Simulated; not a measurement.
# VCrO4 (Cmcm): the host for defect calculations

Before any defect goes in: VCrO4 (Cmcm) at rest, and how it screens a charge.

Main program and level: unnamed code; plane-wave PAW DFPT, PBEsol+U; dielectric tensors, Born charges and zone-centre modes of the host; PAW set soft_1.

## (1) Starting point

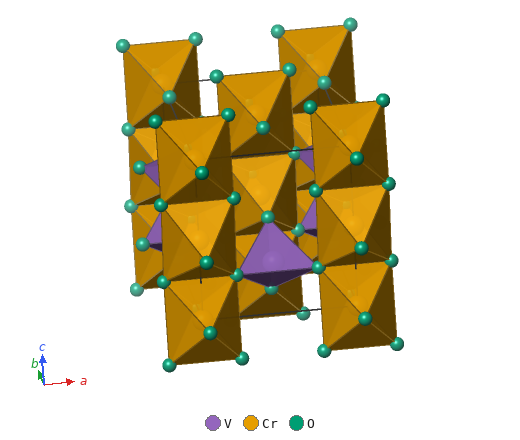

Start, viewed slightly off an axis; vanadium purple, chromium orange, oxygen teal. This picture shows the conventional cell, with its axes. Some periodic images of atoms are drawn too.

## (2) Dielectric tensors of the host

The response to a uniform electric field gives the electronic dielectric tensor.

The input, eps/input.yaml:

```yaml
crystal:
  lattice:
    - [2.7796848636, -4.1370543211, 1.576e-07]
    - [2.7796848636, 4.1370543211, -1.576e-07]
    - [0.0, -2.307e-07, 6.0410805089]
  atoms:
    - { symbol: V, position: [0.6444791811, 0.3555208189, 0.7500000641] }
    - { symbol: V, position: [0.3555208189, 0.6444791811, 0.2499999359] }
    - { symbol: Cr, position: [0.0, 0.0, 0.0], spin: 3.0 }
    - { symbol: Cr, position: [0.0, 0.0, 0.5], spin: -3.0 }
    - { symbol: O, position: [0.7434969822, 0.7870309795, 0.2499999794] }
    - { symbol: O, position: [0.2565030178, 0.2129690205, 0.7500000206] }
    - { symbol: O, position: [0.7870309795, 0.7434969822, 0.7500000206] }
    - { symbol: O, position: [0.2129690205, 0.2565030178, 0.2499999794] }
    - { symbol: O, position: [0.2359728884, 0.7640271116, 0.4697622443] }
    - { symbol: O, position: [0.7640270253, 0.2359729747, 0.9697623843] }
    - { symbol: O, position: [0.7640271116, 0.2359728884, 0.5302377557] }
    - { symbol: O, position: [0.2359729747, 0.7640270253, 0.0302376157] }
magnetization:
  spin_polarized: true
  initial_magnetization: 0
  spin_locking: { lock_magnetization: hard }
basis:
  ecutwfc: 420
hamiltonian:
  xc: pbesol
  hubbard:
    sites: [{ species: V, l: d, u_eff: 4.0 }, { species: Cr, l: d, u_eff: 4.0 }]
    projectors: ortho-atomic
  pseudopotentials: { kind: paw, paw: { folder: soft_1 }, xc_functional: pbe }
kpoints:
  mp_grid: { grid: [5, 5, 4] }
scf:
  occupations: { method: fixed }
  max_iter: 100
phonons:
  method: dfpt
  dielectric: true
  rigid_motions: translations
```

The run is started by

```
dft run input.yaml --threads 4 --pin off --max-ram 9420MiB --backend cpu --events-out ev --progress --plain --runs-dir out
```

Numbers of over 12 decimals in the logs are rounded to 6 here.

Log:

```text
[... repeated set-up lines and file paths are left out, and long positions are rounded to six places ...]
Engine: dft, aarch64-unknown-linux-gnu
Pseudopotentials: kind: paw
Pseudopotential: V, paw, valence charge 13, recommended cutoff 420 eV (normal), soft_1/V.paw
Pseudopotential: Cr, paw, valence charge 14, recommended cutoff 420 eV (normal), soft_1/Cr.paw
Pseudopotential: O, paw, valence charge 6, recommended cutoff 420 eV (normal), soft_1/O.paw
Functional definition: PBEsol
  exchange = pbesol_x
  correlation = pbesol_c
Crystal: 12 atoms, lattice volume = 138.941 Å³
Basis set: ecut = 420 eV, 2725 PW (Γ), exchange–correlation on 72×72×90 points (8 copies of the dense FFT grid, shifted against one another)
Bands: 63, of which v1, the nominal top of the filled ones, is band 51 counted from 1 (50 counted from 0)
Symmetry: 4 space group operations
Space group: C2/m (ITA 12), of the structure as read, at distance tolerance 5.2e-5 Å
Magnetic group: BNS 63.463 (UNI 561), of the structure as read, at distance tolerance 5.2e-5 Å
k-points: 33 of 100
Non-local potential: V, projectors of the file, l = 0: 3, l = 1: 2, l = 2: 3, l = 3: 1
Non-local potential: Cr, projectors of the file, l = 0: 3, l = 1: 2, l = 2: 3, l = 3: 1
Non-local potential: O, projectors of the file, l = 0: 2, l = 1: 2, l = 2: 1
PAW form: soft (Blöchl's): semilocal exchange-correlation on the pseudo side does not see the compensation charge
PAW frozen core: V, regenerated for the run's functional, and the local potential with it (the file was generated under x = pbe(κ = 0.804, μ = 0.219515), c = pbe(β = 0.066725))
PAW frozen core: Cr, regenerated for the run's functional, and the local potential with it (the file was generated under x = pbe(κ = 0.804, μ = 0.219515), c = pbe(β = 0.066725))
PAW frozen core: O, regenerated for the run's functional, and the local potential with it (the file was generated under x = pbe(κ = 0.804, μ = 0.219515), c = pbe(β = 0.066725))
PAW one-centre angular grid: V, 590 points (default); XC on 64 Gauss nodes
PAW one-centre angular grid: Cr, 590 points (default); XC on 64 Gauss nodes
PAW one-centre angular grid: O, 110 points (default); XC on 64 Gauss nodes
Initial density: superposition of atomic densities (chi_scale 0.1, normalization cell, long waves kept (reshape's long-wave potential 0.02 eV rms))
Starting moments: Σ|m| = 6 μB on 2 of 12 sites
Starting magnetic order: altermagnet, d-wave, planar spin-momentum locking; spin-degenerate planes through Γ normal to [0 0 1], [1 -1 0] of the run's lattice
Initial wavefunctions: pseudopotential atomic-orbital guess
Functional: x = pbesol(κ = 0.804, μ = 0.123457), c = pbesol(β = 0.046)
SCF 1 converged in 12 iterations: F = -16948.479908 eV  dr2 = 4.52e-8
  greatest PAW one-centre occupation: 1.000 electrons in one spin orbital (limit 2), on the Cr atom at site 3 (counted from 0), in its partial waves of l = 0
a single point of the input's cell can leave the moments in the input for a lower state (scf.lower_state_search): this run first made a single point of its cell. [...]
k-points: 51 of 100 (irreducible under 1 space group operation, time reversal used)
Initial density: read from a saved state, or passed on in memory by an earlier SCF of this step, an earlier step, the calling program or the single point that the run made first
Starting moments: Σ|m| = 6 μB on 2 of 12 sites; this step starts from the density that it was given
iter 1 solved again at ethr=9.30e-8 eV; its pass at ethr=3.10e-3 eV (dr2=9.48e-5 eV) is discarded
SCF iter   1: F=—  HF=-16948.479910 eV  |F-HF|=—  |Δ(HF+E_count)|=         —  Δρ=3.07e-6 (↑3.07e-6 ↓2.76e-6)  dr2=4.45e-8  dr2_m=2.71e-10  M=0.000 μB ∫|m|=6.417 μB  β_m=0.30  ethr=9.30e-8  ⟨swp⟩=3.6  Hψ=34561  notcnv=0  defer=1020
preconditioner: auto → Resta (q_TF=auto, 2.591 Å⁻¹)  ε∞=8.1  [insulator: Δε(μ)=2.607 eV  Ē_g=9.917 eV  n_scr=44 (ndim 8)  ℏωp=26.4 eV  f_vac=0.084  ε∞_Penn≈8.1]
spin=Collinear: Resta preconditioning applied to the charge; magnetization (m = ρ↑ − ρ↓) channel mixes plain (no charge-response kernel on spin).
SCF iter   2: F=—  HF=-16948.479908 eV  |F-HF|=—  |Δ(HF+E_count)|=   1.68e-6  Δρ=1.65e-6 (↑1.65e-6 ↓1.51e-6)  dr2=1.67e-8  dr2_m=2.50e-10  M=0.000 μB ∫|m|=6.417 μB  β_m=0.44  ethr=4.37e-11  ⟨swp⟩=2.8  Hψ=11633  notcnv=0  defer=642
SCF iter   3: F=—  HF=-16948.479908 eV  |F-HF|=—  |Δ(HF+E_count)|=   9.82e-9  Δρ=9.69e-7 (↑9.69e-7 ↓9.25e-7)  dr2=6.85e-9  dr2_m=9.11e-11  M=0.000 μB ∫|m|=6.417 μB  β_m=0.63  ethr=1.63e-11  ⟨swp⟩=2.4  Hψ=7749  notcnv=0  defer=642
SCF iter   4: F=—  HF=-16948.479908 eV  |F-HF|=—  |Δ(HF+E_count)|=   8.12e-9  Δρ=6.01e-7 (↑6.01e-7 ↓5.55e-7)  dr2=2.60e-9  dr2_m=1.33e-11  M=0.000 μB ∫|m|=6.417 μB  β_m=0.60  ethr=6.71e-12  ⟨swp⟩=2.0  Hψ=8571  notcnv=0  defer=642
SCF iter   5: F=—  HF=-16948.479908 eV  |F-HF|=—  |Δ(HF+E_count)|=  9.28e-10  Δρ=3.74e-7 (↑3.74e-7 ↓3.62e-7)  dr2=8.18e-10  dr2_m=1.65e-12  M=0.000 μB ∫|m|=6.417 μB  β_m=0.54  ethr=2.55e-12  ⟨swp⟩=2.0  Hψ=8529  notcnv=0  defer=642
SCF iter   6: F=-16948.479908 eV  HF=-16948.479908 eV  |F-HF|=1.46e-11  |Δ(HF+E_count)|=    0.00e0  Δρ=1.08e-7 (↑1.08e-7 ↓9.20e-8)  dr2=6.27e-11  dr2_m=2.88e-12  M=0.000 μB ∫|m|=6.417 μB  ethr=1.00e-12  ⟨swp⟩=10.6  Hψ=35320  notcnv=0
SCF 2 converged in 6 iterations: F = -16948.479908 eV  dr2 = 6.27e-11
NSCF: frozen V_eff on 8 k-points
NSCF: frozen V_eff on 8 k-points
[...]
DFPT response loops at q = (0, 0, 0) (fractional): preconditioner auto → Resta (q_TF=auto, 2.591 Å⁻¹)  ε∞=4.8 (no band partly filled); β = 1.00, the filter's whole step (`scf.mixing.beta` (0.30) is not read by the response loops at its default; [...]
DFPT response loops at Γ: preconditioner auto → Resta (q_TF=auto, 2.591 Å⁻¹)  ε∞=4.8 (no band partly filled); β = 1.00, the filter's whole step (`scf.mixing.beta` (0.30) is not read by the response loops at its default; [...]
── the response to a field inside a basis, on 6×6×4 k-points: an SCF that follows is theirs, and a resumed run solves both again ──
Bands: 52, of which v1, the nominal top of the filled ones, is band 51 counted from 1 (50 counted from 0)
k-points: 42 of 144
Initial density: handed on by an earlier stage of this run
Initial wavefunctions: pseudopotential atomic-orbital guess (no wavefunctions were taken with the density)
Eigensolver: Dense (84 Hₖ)
SCF iter   1: F=—  HF=-16948.288003 eV  |F-HF|=—  |Δ(HF+E_count)|=         —  Δρ=2.77e-4 (↑2.77e-4 ↓2.74e-4)  dr2=1.00e-4  dr2_m=9.31e-6  M=0.000 μB ∫|m|=6.418 μB  β_m=0.30  ethr=1.00e-1
SCF iter   2: F=—  HF=-16948.288045 eV  |F-HF|=—  |Δ(HF+E_count)|=   4.22e-5  Δρ=1.94e-4 (↑1.94e-4 ↓1.93e-4)  dr2=5.72e-5  dr2_m=4.83e-6  M=0.000 μB ∫|m|=6.419 μB  β_m=0.58  ethr=9.85e-8
SCF iter   3: F=—  HF=-16948.288093 eV  |F-HF|=—  |Δ(HF+E_count)|=   4.79e-5  Δρ=9.33e-5 (↑9.33e-5 ↓9.18e-5)  dr2=2.62e-5  dr2_m=4.79e-7  M=0.000 μB ∫|m|=6.419 μB  β_m=0.58  ethr=5.60e-8
SCF iter   4: F=—  HF=-16948.288097 eV  |F-HF|=—  |Δ(HF+E_count)|=   4.32e-6  Δρ=2.34e-5 (↑2.34e-5 ↓2.31e-5)  dr2=2.45e-6  dr2_m=3.57e-8  M=0.000 μB ∫|m|=6.419 μB  β_m=0.57  ethr=2.57e-8
SCF iter   5: F=—  HF=-16948.288098 eV  |F-HF|=—  |Δ(HF+E_count)|=   2.18e-7  Δρ=1.13e-5 (↑1.12e-5 ↓1.13e-5)  dr2=8.49e-7  dr2_m=7.00e-9  M=0.000 μB ∫|m|=6.419 μB  β_m=0.73  ethr=2.40e-9
SCF iter   6: F=—  HF=-16948.288098 eV  |F-HF|=—  |Δ(HF+E_count)|=   2.77e-7  Δρ=4.32e-6 (↑4.22e-6 ↓4.32e-6)  dr2=1.43e-7  dr2_m=1.13e-9  M=0.000 μB ∫|m|=6.419 μB  β_m=0.76  ethr=8.32e-10
SCF iter   7: F=-16948.288098 eV  HF=-16948.288098 eV  |F-HF|=6.83e-9  |Δ(HF+E_count)|=   4.63e-8  Δρ=1.93e-6 (↑1.87e-6 ↓1.93e-6)  dr2=2.28e-8  dr2_m=7.35e-11  M=0.000 μB ∫|m|=6.419 μB  ethr=1.40e-10
SCF 1 converged in 7 iterations: F = -16948.288098 eV  dr2 = 2.28e-8
DFPT response loops at Γ: mixed as the last ones told, above
SCF converged after 6 iterations
Stability checked in part: among states of this total moment the steps that led to this state did not find it unstable. No probe was made; neither looks for a lower state of another moment (fixed_total_moment; see scf.lower_state_search)
Magnetization: 0.0000 μB (51.0000 up, 51.0000 down)
Absolute magnetization: 6.4450 μB (∫|ρ↑−ρ↓|, with the PAW one-centre terms)
Spin contamination: 3.0542 ħ² per cell (⟨S²⟩ above its minimum at these occupations)
Per-site moments (μB) at R_I (Å): [(-1.1935045266202755e-7, 0.682927), (-1.1935045258760461e-7, 0.682927), (2.418358, 0.808909), [... 9 left out ...]
Free energy (F): -16948.479908 eV
Harris-Foulkes:  -16948.479908 eV  (|F-HF|=1.46e-11)
Internal energy: -16948.479908 eV  (E = F + TS)
E sigma→0 (E₀):  -16948.479908 eV
Fermi energy:    6.730220 (↑ 6.730219, ↓ 6.730220) eV
--- Per-component energies (eV) ---
  E_band       = -1225.760001
  E_kinetic    = 2520.282718
  E_local      = -9631.114217  (includes V_loc(G=0)·N_el)
  E_nonlocal   = 673.186620
  E_hartree    = 3906.854184
  E_xc         = -1016.341557
  E_vxc        = -1299.359712  (∫ρ·V_xc dr)
  E_hubbard    = 12.939834  (on-site DFT+U / exact-exchange correction)
  E_vhub       = -3.926625  (the Hubbard potential's part of the band-sum identity)
  E_paw        = -5830.077882  (= ΣΔE_a)
  E_vpaw       = -1298.547005  (= ΣTr[D̂ρ^β])
  E_aug_tail   = 0.009903  (compensation charges beyond the density's cutoff)
  E_ewald      = -7585.121172
  E_core_change = 0.901661  (= ΣΔE_core)
  E_smearing   = -0.000000  (= −TS)
  E_closure    = 0.000000  (closes the sum)
  Σ components = -16948.479908   (vs F -16948.479908, Δ=0.00e0)
--- Band table (eV; the first three rows and the last of 102) ---
  k-point 0 ↑: bands = ["-65.1950", "-62.1810", "-57.6397", "-57.6393", [... 55 left out ...] "11.5183", "11.7808", "11.9423", "12.0891"]
  k-point 1 ↑: bands = ["-65.1955", "-62.1806", "-57.6396", "-57.6393", [... 55 left out ...] "11.4720", "11.8433", "11.9363", "12.0505"]
  [... further k-points left out ...]
Occupation matrices written to <dir>
--- Phonons (Γ-DFPT): 18 representative perturbations + reference (Σ response iterations 128) ---
  k mesh reduced under 1 symmetry operation, with k and −k counted as one. Each operation leaves every solved perturbation unchanged. A smaller set is not considered because the run has a Hubbard term
  ASR residual: 1.381e-4 → 0.000e0 eV/Å²; symmetrization residual: 2.216e-6 eV/Å²
  ASR residual per site (eV/Å²): 1.38e-4 1.38e-4 4.25e-5 4.33e-5 4.27e-5 4.27e-5 4.27e-5 4.27e-5 1.45e-5 3.54e-5 1.45e-5 3.54e-5
  Γ frequencies (cm⁻¹): 0.00 0.00 0.00 159.54 183.47 189.92 219.44 230.55 244.23 245.10 260.23 267.46 291.16 324.86 328.05 350.14 367.90 384.99 388.04 409.64 413.45 417.04 417.20 441.25 441.37 452.60 466.47 489.24 652.33 683.15 709.51 755.94 846.03 924.29 [...]
  ε∞ (high-frequency dielectric tensor):
        5.363246     0.000000     0.000000
        0.000000     5.403111    -0.000034
        0.000000    -0.000034     4.980817
  ε⁰ (static dielectric tensor: ions relaxed, cell fixed):
       10.133741    -0.000000     0.000000
       -0.000000     9.592613     0.000207
        0.000000     0.000207     8.313542
  ε⁰ − ε∞ (ionic part):
        4.770495    -0.000000     0.000000
       -0.000000     4.189502     0.000240
        0.000000     0.000240     3.332725
  softest optical mode at Γ: 159.54 cm⁻¹; the repairs (sum rule, projections) moved no ω² at Γ by more than (1.69 cm⁻¹)²
  Born effective charges Z* (e; rows j = field, columns β = displacement):
    site 0:
         4.77222   -0.00000    0.00000
         0.00000    4.34990   -0.00050
         0.00000   -0.00015    3.66633
    site 1:
         4.77222    0.00000    0.00000
         0.00000    4.34990   -0.00050
         0.00000   -0.00015    3.66633
    site 2:
         3.29310    0.00000    0.00000
         0.00000    3.58490    1.29773
         0.00000   -0.84817    3.63477
    site 3:
         3.29565    0.00000    0.00000
         0.00000    3.58469   -1.29684
         0.00000    0.84858    3.63434
    site 4:
        -3.42875    1.40521    0.00015
         1.64470   -1.55184   -0.00002
        -0.00046   -0.00008   -1.73796
    site 5:
        -3.42875    1.40521    0.00015
         1.64470   -1.55184   -0.00002
        -0.00046   -0.00008   -1.73796
    site 6:
        -3.42875   -1.40521   -0.00015
        -1.64470   -1.55184   -0.00002
         0.00046   -0.00008   -1.73796
    site 7:
        -3.42875   -1.40521   -0.00015
        -1.64470   -1.55184   -0.00002
         0.00046   -0.00008   -1.73796
    site 8:
        -0.60489    0.00000    0.00000
         0.00000   -2.41577   -1.17289
         0.00000   -1.54663   -1.91236
    site 9:
        -0.60420    0.00000    0.00000
         0.00000   -2.41523    1.17299
         0.00000    1.54674   -1.91261
    site 10:
        -0.60489    0.00000    0.00000
[...]
site 11:
[...]
Z* charge neutrality: 1.348e-2 e pre-enforcement
  solved inside a basis spanned on kpoints, on 6×6×4 k-points, its susceptibility summed on 8×8×6: ε∞ is read to err by 2.0e-2, Z* by 2.0e-2 e (field_mesh: kpoints solves on kpoints); Z* is corrected for what the basis lacks
  optical modes at Γ without the LO–TO term, one row a degenerate level:
      ω (cm⁻¹)  modes    IR ((D/Å)²/amu)
[...]
optical modes at Γ + LO–TO along q̂ = [1.0000, 0.0000, 0.0000]:
      ω (cm⁻¹)  modes    IR ((D/Å)²/amu)
[...]
optical modes at Γ + LO–TO along q̂ = [0.0000, 1.0000, 0.0000]:
      ω (cm⁻¹)  modes    IR ((D/Å)²/amu)
[...]
optical modes at Γ + LO–TO along q̂ = [0.0000, 0.0000, 1.0000]:
      ω (cm⁻¹)  modes    IR ((D/Å)²/amu)
[...]
441.37      1             0.0000
        452.60      1            22.0171
        489.24      1             0.0000
        523.22      1            13.9674
        652.33      1            99.8006
        683.15      1             0.0000
        709.51      1            42.1962
        755.94      1             0.0000
        924.29      1            31.9430
        931.86      1             0.0000
        931.93      1             0.0000
        942.94      1            62.0021
```

It took 20 min on 4 threads of Arm Neoverse V1, shared host; peak memory 6.5 GiB.

This step gave:

```yaml
integral_of_the_absolute_spin_density: 6.445 μB
spin_contamination: 3.054
```

Electronic dielectric tensor:

```
5.36 0.00 0.00
0.00 5.40 0.00
0.00 0.00 4.98
```

Static dielectric tensor:

```
10.13  0.00  0.00
 0.00  9.59  0.00
 0.00  0.00  8.31
```

Site moment by atom:

| atom | site moment (μB) |
| --- | --- |
| V1 | 0.00 |
| V2 | 0.00 |
| Cr3 | 2.42 |
| Cr4 | -2.42 |
| O5 | 0.00 |
| O6 | 0.00 |
| O7 | 0.00 |
| O8 | 0.00 |
| O9 | 0.03 |
| O10 | -0.03 |
| O11 | 0.03 |
| O12 | -0.03 |

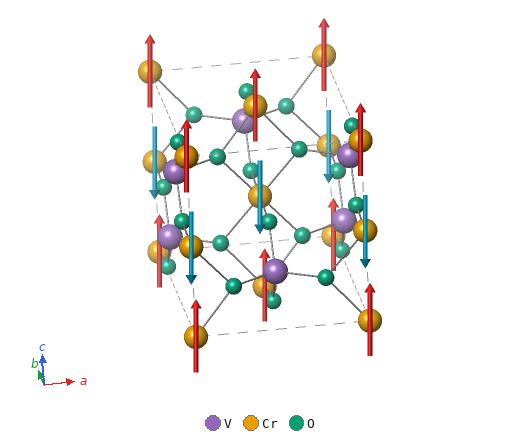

Site moment as arrows, the longest 2.42 μB. Up and down stand for the sign. Arrows give size and sign along the axis of quantisation, drawn up and down the page. The two directions have two colours. Some periodic images of atoms are drawn too.

## (3) What came out

```yaml
electronic_dielectric_constant: principal values (4.98, 5.36, 5.40)
static_dielectric_constant: principal values (8.31, 9.59, 10.13)
```

**Reading.** The principal values of the electronic dielectric tensor are 4.98, 5.36 and 5.40. The principal values of the static dielectric tensor are 8.31, 9.59 and 10.13. The k-mesh can miss the band edges, so this gap is an upper bound at this level. All at zero temperature.

[Logs are printed without paths, hosts, clocks, repeated set-up lines and the standing remarks that a program may print on its own settings, such as how far it seeks lower states.]

[Hosts, paths, dates, database ids (printed as entryN), source tags and the programs' standing remarks are cut or masked in the printed files.]

[Runs of the host that timed out are not shown.]

[For some hosts the program warned that the k-mesh of the response run may be too coarse for force constants and the static dielectric constant; such warnings are not always shown.]
